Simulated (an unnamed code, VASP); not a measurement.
# CdTe in two plane-wave programs, part 2 of 2

Aim: how closely do two programs agree when they are given the same cell, functional and k mesh? The cell is taken from a series of VASP runs on this material, whose earlier steps may have relaxed, scaled or displaced it; both programs get it as it stands. Other levels of theory on this material are compared in a session of their own. Valence electrons are named where the data sets of a main pair hold unlike numbers.

VASP 6.6.1 and the unnamed code.

So far: Set-up; the unnamed code: band structure, PBEsol, spin-orbit coupling; VASP: band structure, PBEsol, spin-orbit coupling.

## Step 3: VASP: band structure, PBEsol, spin-orbit coupling (continued)

Level of this step: PBEsol, spin-orbit coupling; plane waves and PAW (Cd, Te) (VASP).

Numbers of over 12 decimals in the logs are rounded to 6 here.

From OUTCAR (step 3):

```text
ion  position               nearest neighbor table
   1  0.000  0.000  0.000-   2 2.78   2 2.78   2 2.78   2 2.78
   2  0.750  0.750  0.750-   1 2.78   1 2.78   1 2.78   1 2.78

  LATTYP: Found a face centered cubic cell.
 ALAT       =     6.4100000000

 Subroutine GETGRP returns: Found 24 space group operations
 (whereof 24 operations were pure point group operations)

The static configuration has the point symmetry T_d .

 Found     43 irreducible k-points:

   k-points           NKPTS =     43   k-points in BZ     NKDIM =     43   number of bands    NBANDS=     30

   dimension x,y,z NGX =    30 NGY =   30 NGZ =   30
   dimension x,y,z NGXF=    60 NGYF=   60 NGZF=   60

   ENCUT  =  400.0 eV  29.40 Ry    5.42 a.u.   7.39  7.39  7.39*2*pi/ulx,y,z

   NELECT =      18.0000    total number of electrons

 k-points in reciprocal lattice and weights: Automatic mesh
   0.00000000  0.00000000  0.00000000       0.002
   0.12500000  0.00000000  0.00000000       0.008
  -0.12500000  0.00000000  0.00000000       0.008
   0.25000000  0.00000000  0.00000000       0.008
  -0.25000000  0.00000000  0.00000000       0.008
   0.37500000  0.00000000  0.00000000       0.008
  -0.37500000  0.00000000  0.00000000       0.008
   0.50000000  0.00000000  0.00000000       0.008
   0.12500000  0.12500000  0.00000000       0.012
[...]
-0.37500000  0.50000000  0.12500000       0.023
  -0.25000000  0.50000000  0.25000000       0.012

 average (electrostatic) potential at core
       1 -38.7456       2 -90.9931

 E-fermi :   2.9184

 k-point     1 :       0.0000    0.0000    0.0000
  band No.  band energies     occupation
    ...
     14       1.9536      1.00000
     15       2.7925      1.00000
     16       2.7925      1.00000
     17       2.7925      1.00000
     18       2.7925      1.00000
     19       3.2804      0.00000
     20       3.2804      0.00000
     21       6.8074      0.00000
     22       6.8074      0.00000
     23       7.1448      0.00000
    ...

 k-point     2 :       0.1250    0.0000    0.0000
  band No.  band energies     occupation
    ...
     14       1.1465      1.00000
     15       2.1496      1.00000
     16       2.1496      1.00000
     17       2.6283      1.00000
     18       2.6441      1.00000
     19       4.1923      0.00000
     20       4.1923      0.00000
     21       6.9777      0.00000
     22       6.9777      0.00000
     23       7.1919      0.00000
    ...

 k-point     3 :      -0.1250    0.0000    0.0000
  band No.  band energies     occupation
    ...
     14       1.1465      1.00000
     15       2.1496      1.00000
     16       2.1496      1.00000
     17       2.6283      1.00000
     18       2.6441      1.00000
     19       4.1923      0.00000
     20       4.1923      0.00000
     21       6.9777      0.00000
     22       6.9777      0.00000
     23       7.1919      0.00000
    ...

  Total        0.6483295      0.6483295      0.6483295      0.0000000      0.0000000     -0.0000000
  in kB       15.7758323     15.7758323     15.7758323      0.0000000      0.0000000     -0.0000000
  external PRESSURE =      15.7758323 kB  Pullay stress =       0.0000000 kB

  energy-cutoff  :      400.00
  volume of cell :       65.84
      direct lattice vectors                 reciprocal lattice vectors
     0.000000000  3.205000000  3.205000000    -0.156006240  0.156006240  0.156006240
     3.205000000  0.000000000  3.205000000     0.156006240 -0.156006240  0.156006240
     3.205000000  3.205000000  0.000000000     0.156006240  0.156006240 -0.156006240

 POSITION                                       TOTAL-FORCE (eV/Angst)
 -----------------------------------------------------------------------------------
      0.00000      0.00000      0.00000        -0.000000     -0.000000     -0.000000
      4.80750      4.80750      4.80750         0.000000      0.000000      0.000000
 -----------------------------------------------------------------------------------
    total drift:                               -0.000000     -0.000000     -0.000000

  FREE ENERGIE OF THE ION-ELECTRON SYSTEM (eV)
  ---------------------------------------------------
  free  energy   TOTEN  =        -5.6001548939 eV

  energy  without entropy=       -5.6001548939  energy(sigma->0) =       -5.60015489

 Spin-Orbit-Coupling matrix elements
 Ion:    1  E_soc:     -0.0623796
 Ion:    2  E_soc:     -0.1939023

 total charge
# of ion       s       p       d       tot
------------------------------------------
    1        0.481   0.340   9.523  10.343
    2        1.351   2.062   0.024   3.438
--------------------------------------------------
tot          1.832   2.402   9.547  13.781

 magnetization (x)
# of ion       s       p       d       tot
------------------------------------------
    1       -0.000  -0.000  -0.000  -0.000
    2        0.000   0.000   0.000   0.000
--------------------------------------------------
tot         -0.000  -0.000  -0.000  -0.000

 magnetization (y)
# of ion       s       p       d       tot
------------------------------------------
    1        0.000   0.000  -0.000   0.000
    2        0.000   0.000   0.000   0.000
--------------------------------------------------
tot          0.000   0.000  -0.000   0.000

 magnetization (z)
# of ion       s       p       d       tot
------------------------------------------
    1        0.000   0.000  -0.000   0.000
    2        0.000   0.000   0.000   0.000
--------------------------------------------------
tot          0.000   0.000  -0.000   0.000

[... 3 further parts left out ...]
```

The run ends at a pressure of 1.58 GPa.

## Step 4: Comparison

Known differences besides the potentials themselves: spin-orbit coupling enters by fully relativistic files in the unnamed code and inside the spheres in VASP; the data sets hold 36 valence electrons in the unnamed code (on its fully relativistic PAW (standard-fr) files) and 18 in VASP; the cutoff is 420 eV in the unnamed code and 400 eV in VASP; the unnamed code makes its cores anew for this functional, VASP keeps those of its PBE data sets. Total energies have different zeros and are not compared.

The two programs side by side:

```csv
quantity,unnamed code,VASP,difference
pressure (GPa),1.67,1.58,+0.09
gap over the path points (eV),0.484,0.487,-0.003
```

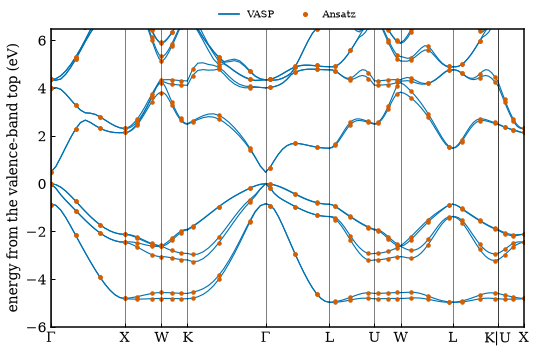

Bands from VASP (lines) and levels from the unnamed code (dots). Dots without a line are higher empty bands that the VASP plot leaves out.

Levels at points of the path, from each program's valence-band top (eV; 8 filled, then empty):

```csv
k (reciprocal lattice),unnamed code,VASP
0.000 0.000 0.000,-8.18 -8.18 -0.88 -0.88 0.00 0.00 0.00 0.00 0.48 0.48 4.02 4.02 4.38 4.38,-8.18 -8.18 -0.84 -0.84 0.00 0.00 0.00 0.00 0.49 0.49 4.01 4.01 4.35 4.35
0.167 0.000 0.167,-8.14 -8.14 -2.15 -2.15 -1.13 -1.13 -0.72 -0.72 2.27 2.27 3.30 3.30 5.21 5.21,-8.15 -8.15 -2.15 -2.15 -1.12 -1.12 -0.72 -0.72 2.29 2.29 3.29 3.29 5.21 5.21
0.333 0.000 0.333,-7.97 -7.97 -3.92 -3.92 -2.07 -2.07 -1.72 -1.72 2.33 2.33 2.80 2.80 6.95 6.95,-7.98 -7.98 -3.92 -3.92 -2.06 -2.06 -1.72 -1.72 2.32 2.32 2.80 2.80 6.95 6.95
0.500 0.000 0.500,-7.71 -7.71 -4.80 -4.80 -2.46 -2.46 -2.12 -2.12 2.15 2.15 2.32 2.32 8.40 8.40,-7.71 -7.71 -4.81 -4.81 -2.45 -2.45 -2.12 -2.12 2.14 2.14 2.31 2.31 8.45 8.45
0.500 0.083 0.583,-7.73 -7.65 -4.83 -4.72 -2.65 -2.48 -2.26 -2.22 2.46 2.51 2.59 2.71 7.68 7.84,-7.73 -7.66 -4.83 -4.73 -2.64 -2.47 -2.27 -2.23 2.45 2.50 2.58 2.69 7.69 7.86
0.500 0.183 0.683,-7.71 -7.58 -4.82 -4.59 -2.98 -2.61 -2.52 -2.50 3.41 3.62 3.63 3.74 6.03 6.14,-7.72 -7.59 -4.81 -4.60 -2.96 -2.61 -2.53 -2.50 3.42 3.62 3.63 3.74 6.03 6.14
0.500 0.250 0.750,-7.71 -7.56 -4.81 -4.55 -3.07 -2.61 -2.61 -2.59 3.80 4.23 4.29 4.36 5.14 5.33,-7.71 -7.57 -4.80 -4.56 -3.05 -2.62 -2.61 -2.59 3.83 4.23 4.29 4.36 5.14 5.33
0.450 0.300 0.750,-7.72 -7.58 -4.81 -4.56 -3.12 -2.79 -2.37 -2.28 3.29 3.43 4.15 4.35 5.76 5.87,-7.72 -7.58 -4.81 -4.57 -3.11 -2.80 -2.37 -2.29 3.29 3.42 4.17 4.35 5.76 5.87
0.408 0.342 0.750,-7.73 -7.60 -4.81 -4.58 -3.18 -2.89 -2.06 -2.00 2.67 2.73 4.12 4.32 6.58 6.65,-7.74 -7.60 -4.81 -4.59 -3.17 -2.90 -2.05 -2.00 2.67 2.72 4.13 4.32 6.58 6.65
0.350 0.350 0.700,-7.76 -7.61 -4.79 -4.53 -3.27 -2.96 -1.80 -1.78 2.60 2.64 4.52 4.79 6.71 6.82,-7.76 -7.62 -4.79 -4.54 -3.26 -2.97 -1.80 -1.78 2.59 2.63 4.54 4.80 6.71 6.80
```

Among the levels compared at these points, filled levels agree within 36 meV and empty ones within 46 meV. The unnamed code's pressure holds a Pulay correction of 0.03 GPa; VASP's holds none.

## Step 5: Outcome

```json
{
  "largest difference of a filled level at the path points (band structure, PBEsol, spin-orbit coupling)": "36 meV"
}
```

The largest difference of a filled level at the path points is 36 meV (band structure, PBEsol, spin-orbit coupling), within the 80 meV picked in this series as the mark of a large difference. The data sets hold unlike numbers of valence electrons (36 in the unnamed code and 18 in VASP), so part of the differences comes from the potentials. 4 further runs of this series are not shown here. Such differences can come from data sets, numerical settings and the points named under the comparisons, not from the functional's error against experiment.

Wall times of the underlying runs (SCF and bands, PBEsol, spin-orbit, CdTe, 2 atoms, k-mesh 8×8×8), on shared hosts:

| program | cutoff | hardware | wall time |
| --- | --- | --- | --- |
| VASP | 400 eV | 4 MPI ranks of Intel Xeon Platinum 8488C (Sapphire Rapids) | not given |
| unnamed code | 420 eV | 2 threads of Arm Neoverse V2 | 20 s |

[Lines on the potential files, build, host, timing and source positions are cut from VASP's logs without a mark.]

[Logs are printed without paths, hosts, clocks, repeated set-up lines and the standing remarks that a program may print on its own settings, such as how far it seeks lower states.]

[Hosts, paths, dates, database ids (printed as entryN), source tags and the programs' standing remarks are cut or masked in the printed files.]
